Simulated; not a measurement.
**Be2H2 (singlet): BHLYP, wB97M-V, B2PLYP, RKS PBE0, RPA-PBE over a scan of the angle Be2–Be1–H3, 6-31G**

How well do these functionals follow the top wave-function level for Be2H2 (singlet) over a scan of the angle Be2–Be1–H3?

Computed with an electronic-structure code, Gaussian basis. Level: 6-31G, all electrons in the functionals, frozen cores in the correlation of double hybrids and RPA.

To be run: BHLYP, wB97M-V, B2PLYP, RKS PBE0, RPA-PBE, at 68.0°; 85.0°; 108.6°; 119.9°; 143.8°; 156.3°; 180.0° (not every functional at every point).

22 further runs of the same task are left out: 12 for a known fault of the program, 4 that didn't finish, 6 set aside as unsound or not needed.

## 1. The geometry

The geometry derives from a PBE0/def2-TZVP stationary point (not a proven minimum). One angle is set to the value named; bond lengths are kept.

4 atoms, charge 0, spin multiplicity 1.

Atoms are counted from 1 here; the program's logs count them from 0.

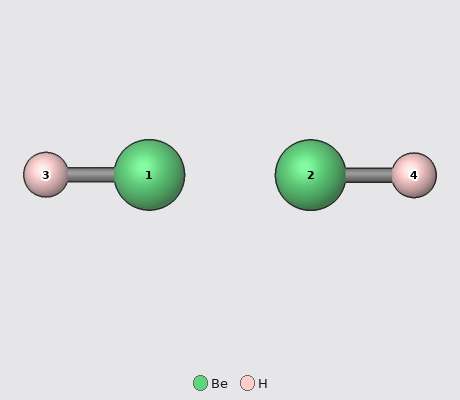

The structure; beryllium green, hydrogen pink; atoms are numbered from 1 in the order of the file.

No dispersion term is added; wB97M-V holds VV10 nonlocal correlation.

The geometry shown and the zero of energy belong to the point 180.0°. The yardstick, FCI, and other wave-function levels (R restricted, U unrestricted, valence and pair active spaces) come from earlier runs.

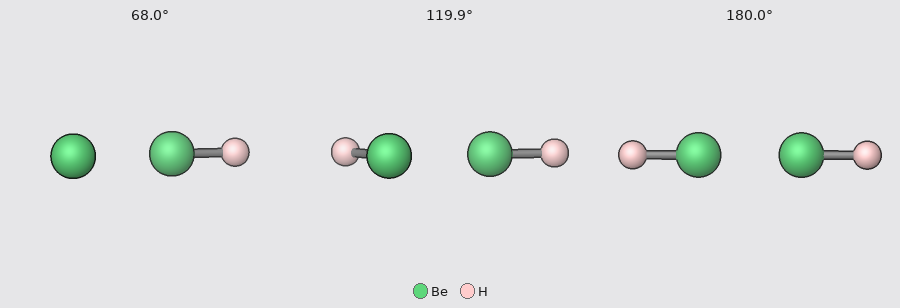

Three points of the scan; sticks are drawn by distance.

## 2. BHLYP, 68.0°

The input, in.yaml:

```yaml
crystal:
  periodic: [false, false, false]
  atoms:
    - {symbol: Be, position_ang: [-0.985128, 0.000000, 0.588679]}
    - {symbol: Be, position_ang: [0.760378, 0.000000, -0.588679]}
    - {symbol: H, position_ang: [0.132015, 0.000000, 1.342202]}
    - {symbol: H, position_ang: [1.877521, 0.000000, -1.342202]}
basis:
  gaussian: {orbitals: 6-31G}
magnetization: {spin_polarized: true, initial_magnetization: 0}
hamiltonian: {xc: {name: BHLYP}}
```

On the command line:

```sh
$ dft run in.yaml --threads 1 --pin off --events-out ev --progress --plain --max-ram 2393MiB
```

The log of the run, shortened:

```text
Functional definition: BHLYP
  name "BHLYP"
  cite "Becke, J. Chem. Phys. 98, 1372 (1993) doi:10.1063/1.464304"
  cite "Becke, Phys. Rev. A 38, 3098 (1988) doi:10.1103/PhysRevA.38.3098"
  cite "Lee, Yang & Parr, Phys. Rev. B 37, 785 (1988) doi:10.1103/PhysRevB.37.785"
[...]
314 factors; integrals over basis functions are off by at most 2.1e-4 eV
[...]
mean field -830.65134987 eV, -30.5258740720 hartree, gradient 2.2e-5 eV, S^2 0.504222; 5 other end points of the search recorded, 0 dependent functions left out
reference -830.65148521 eV, -30.5258790455 hartree; 5, 5 occupied and 17, 17 virtual orbitals, 314 factors
Total energy: -830.65148521 eV, -30.5258790455 hartree
```

Wall time 0.78 s (1 thread of INTEL XEON PLATINUM 8581C at 2.10GHz, shared host).

From the report: ⟨S²⟩ of the determinant 0.504 (pure singlet: 0.00). The determinant is far from a pure spin state, so its energy mixes those of several spin states (harmless only where they are near-degenerate, as at dissociation).

## 3. BHLYP, 85.0°

The input, in.yaml:

```yaml
crystal:
  periodic: [false, false, false]
  atoms:
    - {symbol: Be, position_ang: [-0.876091, 0.000000, 0.711214]}
    - {symbol: Be, position_ang: [0.676217, 0.000000, -0.711214]}
    - {symbol: H, position_ang: [0.117403, 0.000000, 1.621584]}
    - {symbol: H, position_ang: [1.669711, 0.000000, -1.621584]}
basis:
  gaussian: {orbitals: 6-31G}
magnetization: {spin_polarized: true, initial_magnetization: 0}
hamiltonian: {xc: {name: BHLYP}}
```

The command is unchanged.

The log of the run, shortened:

```text
Functional definition: BHLYP
  name "BHLYP"
  cite "Becke, J. Chem. Phys. 98, 1372 (1993) doi:10.1063/1.464304"
  cite "Becke, Phys. Rev. A 38, 3098 (1988) doi:10.1103/PhysRevA.38.3098"
  cite "Lee, Yang & Parr, Phys. Rev. B 37, 785 (1988) doi:10.1103/PhysRevB.37.785"
[...]
314 factors; integrals over basis functions are off by at most 2.1e-4 eV
[...]
mean field -831.04939559 eV, -30.5405019824 hartree, gradient 3.3e-6 eV, S^2 0.000000; 2 other end points of the search recorded, 0 dependent functions left out
reference -831.04953304 eV, -30.5405070336 hartree; 5, 5 occupied and 17, 17 virtual orbitals, 314 factors
Total energy: -831.04953304 eV, -30.5405070336 hartree
```

It took 0.51 s on 1 thread of INTEL XEON PLATINUM 8581C at 2.10GHz, shared host.

From the report: ⟨S²⟩ of the determinant 0.000 (pure singlet: 0.00).

## 4. BHLYP, 108.6°

The input, in.yaml:

```yaml
crystal:
  periodic: [false, false, false]
  atoms:
    - {symbol: Be, position_ang: [-0.693410, 0.000000, 0.854905]}
    - {symbol: Be, position_ang: [0.535213, 0.000000, -0.854905]}
    - {symbol: H, position_ang: [0.092923, 0.000000, 1.949202]}
    - {symbol: H, position_ang: [1.321545, 0.000000, -1.949202]}
basis:
  gaussian: {orbitals: 6-31G}
hamiltonian: {xc: {name: BHLYP}}
```

Launched as before.

The log of the run, shortened:

```text
Functional definition: BHLYP
  name "BHLYP"
  cite "Becke, J. Chem. Phys. 98, 1372 (1993) doi:10.1063/1.464304"
  cite "Becke, Phys. Rev. A 38, 3098 (1988) doi:10.1103/PhysRevA.38.3098"
  cite "Lee, Yang & Parr, Phys. Rev. B 37, 785 (1988) doi:10.1103/PhysRevB.37.785"
[...]
314 factors; integrals over basis functions are off by at most 2.1e-4 eV
[...]
mean field -831.80305494 eV, -30.5681984528 hartree, gradient 3.0e-5 eV, S^2 0.000000; 0 other end points of the search recorded, 0 dependent functions left out
reference -831.80319231 eV, -30.5682035010 hartree; 5, 5 occupied and 17, 17 virtual orbitals, 314 factors
Total energy: -831.80319231 eV, -30.5682035010 hartree
```

It took 0.21 s on 1 thread of INTEL XEON PLATINUM 8581C at 2.10GHz, shared host.

## 5. BHLYP, 119.9°

The input, in.yaml:

```yaml
crystal:
  periodic: [false, false, false]
  atoms:
    - {symbol: Be, position_ang: [-0.595037, 0.000000, 0.911231]}
    - {symbol: Be, position_ang: [0.459283, 0.000000, -0.911231]}
    - {symbol: H, position_ang: [0.079740, 0.000000, 2.077628]}
    - {symbol: H, position_ang: [1.134061, 0.000000, -2.077628]}
basis:
  gaussian: {orbitals: 6-31G}
hamiltonian: {xc: {name: BHLYP}}
```

Same command.

The log of the run, shortened:

```text
Functional definition: BHLYP
  name "BHLYP"
  cite "Becke, J. Chem. Phys. 98, 1372 (1993) doi:10.1063/1.464304"
  cite "Becke, Phys. Rev. A 38, 3098 (1988) doi:10.1103/PhysRevA.38.3098"
  cite "Lee, Yang & Parr, Phys. Rev. B 37, 785 (1988) doi:10.1103/PhysRevB.37.785"
[...]
314 factors; integrals over basis functions are off by at most 2.1e-4 eV
[...]
mean field -832.09808555 eV, -30.5790406275 hartree, gradient 2.6e-5 eV, S^2 0.000000; 0 other end points of the search recorded, 0 dependent functions left out
reference -832.09822159 eV, -30.5790456270 hartree; 5, 5 occupied and 17, 17 virtual orbitals, 314 factors
Total energy: -832.09822159 eV, -30.5790456270 hartree
```

Wall time 0.24 s (1 thread of INTEL XEON PLATINUM 8581C at 2.10GHz, shared host).

## 6. BHLYP, 143.8°

The input, in.yaml:

```yaml
crystal:
  periodic: [false, false, false]
  atoms:
    - {symbol: Be, position_ang: [-0.369170, 0.000000, 1.000636]}
    - {symbol: Be, position_ang: [0.284947, 0.000000, -1.000636]}
    - {symbol: H, position_ang: [0.049472, 0.000000, 2.281473]}
    - {symbol: H, position_ang: [0.703589, 0.000000, -2.281473]}
basis:
  gaussian: {orbitals: 6-31G}
hamiltonian: {xc: {name: BHLYP}}
```

Same command.

The log of the run, shortened:

```text
Functional definition: BHLYP
  name "BHLYP"
  cite "Becke, J. Chem. Phys. 98, 1372 (1993) doi:10.1063/1.464304"
  cite "Becke, Phys. Rev. A 38, 3098 (1988) doi:10.1103/PhysRevA.38.3098"
  cite "Lee, Yang & Parr, Phys. Rev. B 37, 785 (1988) doi:10.1103/PhysRevB.37.785"
[...]
314 factors; integrals over basis functions are off by at most 2.0e-4 eV
[...]
mean field -832.55449961 eV, -30.5958135348 hartree, gradient 2.8e-5 eV, S^2 0.000000; 0 other end points of the search recorded, 0 dependent functions left out
reference -832.55463628 eV, -30.5958185574 hartree; 5, 5 occupied and 17, 17 virtual orbitals, 314 factors
Total energy: -832.55463628 eV, -30.5958185574 hartree
```

It took 0.21 s on 1 thread of INTEL XEON PLATINUM 8581C at 2.10GHz, shared host.

## 7. BHLYP, 156.3°

The input, in.yaml:

```yaml
crystal:
  periodic: [false, false, false]
  atoms:
    - {symbol: Be, position_ang: [-0.354535, 0.000000, 1.030295]}
    - {symbol: Be, position_ang: [0.077822, 0.000000, -1.030295]}
    - {symbol: H, position_ang: [-0.077822, 0.000000, 2.349095]}
    - {symbol: H, position_ang: [0.354535, 0.000000, -2.349095]}
basis:
  gaussian: {orbitals: 6-31G}
hamiltonian: {xc: {name: BHLYP}}
```

Launched as before.

The log of the run, shortened:

```text
Functional definition: BHLYP
  name "BHLYP"
  cite "Becke, J. Chem. Phys. 98, 1372 (1993) doi:10.1063/1.464304"
  cite "Becke, Phys. Rev. A 38, 3098 (1988) doi:10.1103/PhysRevA.38.3098"
  cite "Lee, Yang & Parr, Phys. Rev. B 37, 785 (1988) doi:10.1103/PhysRevB.37.785"
[...]
314 factors; integrals over basis functions are off by at most 1.8e-4 eV
[...]
mean field -832.70438398 eV, -30.6013216840 hartree, gradient 1.9e-5 eV, S^2 0.000000; 0 other end points of the search recorded, 0 dependent functions left out
reference -832.70452243 eV, -30.6013267720 hartree; 5, 5 occupied and 17, 17 virtual orbitals, 314 factors
Total energy: -832.70452243 eV, -30.6013267720 hartree
```

It took 0.21 s on 1 thread of INTEL XEON PLATINUM 8581C at 2.10GHz, shared host.

## 8. BHLYP, 180.0°

The input, in.yaml:

```yaml
crystal:
  periodic: [false, false, false]
  atoms:
    - {symbol: Be, position_ang: [0.000000, 0.000000, 1.052730]}
    - {symbol: Be, position_ang: [0.000000, 0.000000, -1.052730]}
    - {symbol: H, position_ang: [0.000000, 0.000000, 2.400248]}
    - {symbol: H, position_ang: [0.000000, 0.000000, -2.400248]}
basis:
  gaussian: {orbitals: 6-31G}
hamiltonian: {xc: {name: BHLYP}}
```

The command is unchanged.

The log of the run, shortened:

```text
Functional definition: BHLYP
  name "BHLYP"
  cite "Becke, J. Chem. Phys. 98, 1372 (1993) doi:10.1063/1.464304"
  cite "Becke, Phys. Rev. A 38, 3098 (1988) doi:10.1103/PhysRevA.38.3098"
  cite "Lee, Yang & Parr, Phys. Rev. B 37, 785 (1988) doi:10.1103/PhysRevB.37.785"
[...]
314 factors; integrals over basis functions are off by at most 1.7e-4 eV
[...]
mean field -832.82002970 eV, -30.6055715856 hartree, gradient 8.6e-5 eV, S^2 0.000000; 0 other end points of the search recorded, 0 dependent functions left out
reference -832.82016996 eV, -30.6055767401 hartree; 5, 5 occupied and 17, 17 virtual orbitals, 314 factors
Total energy: -832.82016996 eV, -30.6055767401 hartree
```

Wall time 0.21 s (1 thread of INTEL XEON PLATINUM 8581C at 2.10GHz, shared host).

## 9. wB97M-V, 68.0°

The input, in.yaml:

```yaml
crystal:
  periodic: [false, false, false]
  atoms:
    - {symbol: Be, position_ang: [-0.985128, 0.000000, 0.588679]}
    - {symbol: Be, position_ang: [0.760378, 0.000000, -0.588679]}
    - {symbol: H, position_ang: [0.132015, 0.000000, 1.342202]}
    - {symbol: H, position_ang: [1.877521, 0.000000, -1.342202]}
basis:
  gaussian: {orbitals: 6-31G}
magnetization: {spin_polarized: true, initial_magnetization: 0}
hamiltonian: {xc: {name: wB97M-V}}
output: {orbitals: {seedname: orbitals}}
```

Launched as before.

The log of the run, shortened:

```text
Functional definition: wB97M-V
  name "wB97M-V"
  cite "Mardirossian & Head-Gordon, J. Chem. Phys. 144, 214110 (2016) doi:10.1063/1.4952647"
  cite "Becke, J. Chem. Phys. 107, 8554 (1997) doi:10.1063/1.475007"
  cite "Vydrov & Van Voorhis, J. Chem. Phys. 133, 244103 (2010) doi:10.1063/1.3521275"
  # Of w^i u^j: cxij and so on, Table III.
[...]
  gx(w, u) = 1 - cx + cx01*u + cx10*w
[...]
314 factors; integrals over basis functions are off by at most 2.1e-4 eV
118 factors; integrals over basis functions are off by at most 2.8e-5 eV
[...]
mean field -830.00106393 eV, -30.5019765044 hartree, gradient 2.0e-6 eV, S^2 0.000000; 3 other end points of the search recorded, 0 dependent functions left out
reference -830.00110016 eV, -30.5019778358 hartree; 5, 5 occupied and 17, 17 virtual orbitals, 314 factors
Total energy: -830.00110016 eV, -30.5019778358 hartree
```

Wall time 1.8 s (1 thread of INTEL XEON PLATINUM 8581C at 2.10GHz, shared host).

From the report: ⟨S²⟩ of the determinant 0.000 (pure singlet: 0.00).

## 10. wB97M-V, 85.0°

The input, in.yaml:

```yaml
crystal:
  periodic: [false, false, false]
  atoms:
    - {symbol: Be, position_ang: [-0.876091, 0.000000, 0.711214]}
    - {symbol: Be, position_ang: [0.676217, 0.000000, -0.711214]}
    - {symbol: H, position_ang: [0.117403, 0.000000, 1.621584]}
    - {symbol: H, position_ang: [1.669711, 0.000000, -1.621584]}
basis:
  gaussian: {orbitals: 6-31G}
magnetization: {spin_polarized: true, initial_magnetization: 0}
hamiltonian: {xc: {name: wB97M-V}}
output: {orbitals: {seedname: orbitals}}
```

Launched as before.

The log of the run, shortened:

```text
Functional definition: wB97M-V
  name "wB97M-V"
  cite "Mardirossian & Head-Gordon, J. Chem. Phys. 144, 214110 (2016) doi:10.1063/1.4952647"
  cite "Becke, J. Chem. Phys. 107, 8554 (1997) doi:10.1063/1.475007"
  cite "Vydrov & Van Voorhis, J. Chem. Phys. 133, 244103 (2010) doi:10.1063/1.3521275"
  # Of w^i u^j: cxij and so on, Table III.
[...]
  gx(w, u) = 1 - cx + cx01*u + cx10*w
[...]
314 factors; integrals over basis functions are off by at most 2.1e-4 eV
118 factors; integrals over basis functions are off by at most 2.7e-5 eV
[...]
mean field -830.46429882 eV, -30.5190000727 hartree, gradient 3.4e-5 eV, S^2 0.000000; 1 other end points of the search recorded, 0 dependent functions left out
reference -830.46433588 eV, -30.5190014346 hartree; 5, 5 occupied and 17, 17 virtual orbitals, 314 factors
Total energy: -830.46433588 eV, -30.5190014346 hartree
```

Wall time 1.3 s (1 thread of INTEL XEON PLATINUM 8581C at 2.10GHz, shared host).

From the report: ⟨S²⟩ of the determinant 0.000 (pure singlet: 0.00).

## 11. wB97M-V, 108.6°

The input, in.yaml:

```yaml
crystal:
  periodic: [false, false, false]
  atoms:
    - {symbol: Be, position_ang: [-0.693410, 0.000000, 0.854905]}
    - {symbol: Be, position_ang: [0.535213, 0.000000, -0.854905]}
    - {symbol: H, position_ang: [0.092923, 0.000000, 1.949202]}
    - {symbol: H, position_ang: [1.321545, 0.000000, -1.949202]}
basis:
  gaussian: {orbitals: 6-31G}
hamiltonian: {xc: {name: wB97M-V}}
output: {forces: true, orbitals: {seedname: orbitals}}
```

Same command.

The log of the run, shortened:

```text
Functional definition: wB97M-V
  name "wB97M-V"
  cite "Mardirossian & Head-Gordon, J. Chem. Phys. 144, 214110 (2016) doi:10.1063/1.4952647"
  cite "Becke, J. Chem. Phys. 107, 8554 (1997) doi:10.1063/1.475007"
  cite "Vydrov & Van Voorhis, J. Chem. Phys. 133, 244103 (2010) doi:10.1063/1.3521275"
  # Of w^i u^j: cxij and so on, Table III.
[...]
  gx(w, u) = 1 - cx + cx01*u + cx10*w
[...]
Total energy: -831.16961272 eV, -30.5449198803 hartree
Atom 0 at    -0.693410     0.000000     0.854905 Å, force     1.662465     0.000000    -0.527279 eV/Å
Atom 1 at     0.535213     0.000000    -0.854905 Å, force    -1.024868    -0.000000    -0.463488 eV/Å
Atom 2 at     0.092923     0.000000     1.949202 Å, force    -0.800570    -0.000000     0.820161 eV/Å
Atom 3 at     1.321545     0.000000    -1.949202 Å, force     0.162974     0.000000     0.170605 eV/Å
Dipole moment:    -0.377218    -0.000000     0.153658 e Å
```

Wall time 0.9 s (1 thread of INTEL XEON PLATINUM 8581C at 2.10GHz, shared host).

[end of part 1 of 3]

Hardware used for the timed runs behind this: one thread of Intel Xeon Platinum 8581C. The machines were shared with other jobs. The program was a development build.
